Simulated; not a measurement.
# Resistivity of LaC₂ from phonon scattering

LaC₂, tetragonal, space group I4/mmm (No. 139), with a = 3.892 Å and c = 6.530 Å. Computed with PBEsol: phonons by linear response on 4 × 4 × 4 wavevectors and couplings interpolated to a 28 × 28 × 28 mesh, at the computed lattice constants.

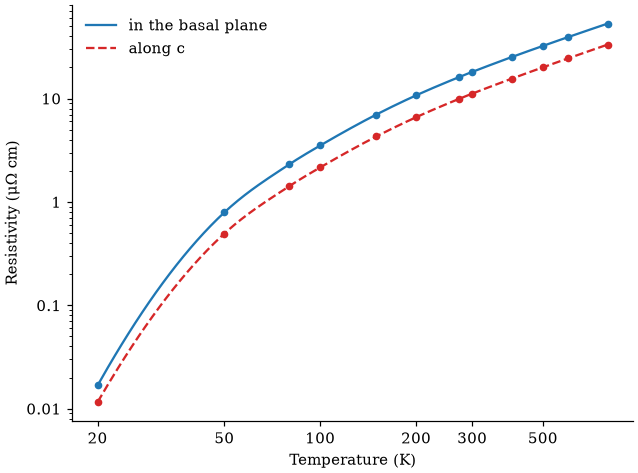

At 300 K scattering by phonons gives 18.1 μΩ cm in the basal plane and 11.2 μΩ cm along c. Above room temperature the resistivity in the basal plane rises as T to the power 1.10, almost in proportion to T. Between the two finest meshes of electron states the mean over directions at 300 K still changes by 3 %. Impurities, defects and surfaces, which add to the resistivity of a real sample, are left out.

The run (DFPT phonons and electron-phonon coupling, PBEsol, LaC2, 3 atoms, k-mesh 20×20×20, cutoff 420 eV, q-mesh 4×4×4, dense mesh 28×28×28) took 3.7 min on 1 × NVIDIA GB200 (shared by up to 2 runs) with 16 threads of Arm Neoverse V2, shared host.
